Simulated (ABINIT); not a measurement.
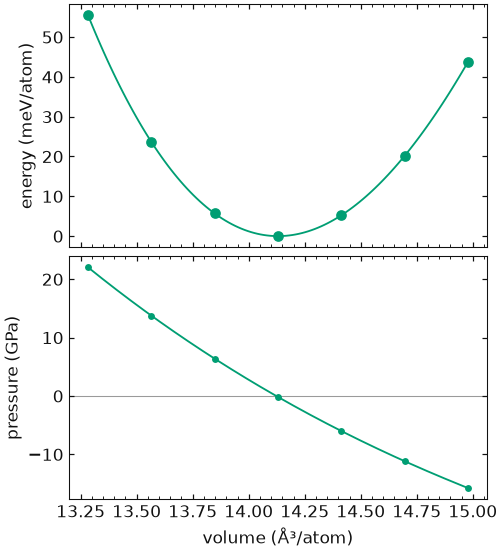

The figure shows the energy and pressure against volume for PIr₂, space group Fm-3m (No. 225).

Structure:
```cif
data_structure
_symmetry_space_group_name_H-M 'P 1'
_symmetry_Int_Tables_number 1
_cell_length_a 3.9138
_cell_length_b 3.9138
_cell_length_c 3.9138
_cell_angle_alpha 60.000
_cell_angle_beta 60.000
_cell_angle_gamma 60.000
_cell_volume 42.39
loop_
_atom_site_label
_atom_site_type_symbol
_atom_site_fract_x
_atom_site_fract_y
_atom_site_fract_z
_atom_site_occupancy
Ir1 Ir 0.75000 0.75000 0.75000 1
Ir2 Ir 0.25000 0.25000 0.25000 1
P1 P 0.00000 0.00000 0.00000 1
```

Computed with ABINIT 10.8.3: plane-wave DFT, no spin polarisation; energies at scaled volumes of the given cell, shape and fractions fixed, counted from the fit's minimum, third-order Birch-Murnaghan fit. Level: LDA.

k mesh 8×8×8; occupations Fermi–Dirac; smearing width 0.05 eV; potentials HGH LDA; wave cutoff 653.1 eV.

How stiff is the solid, and where is its volume at rest?

Answer. A third-order Birch–Murnaghan fit gives V0 = 14.13 Å³/atom, B0 = 309 GPa and B′ = 4.9.

Read off the course of the pressure.

Answer. It falls from 22.03 GPa at volume 13.28 Å³/atom to −15.78 GPa at 14.98 Å³/atom, and changes sign near 14.12 Å³/atom.

Limits of the calculation: pressures at fixed basis lie under the slope of the energies.

The LDA equation of state behind this (3 atoms in its input) needed 2.2 min (wall time) on one thread of Arm Neoverse V1. Command: `abinit run.abi > log 2>&1`. The host was shared with other jobs, which can slow a run.
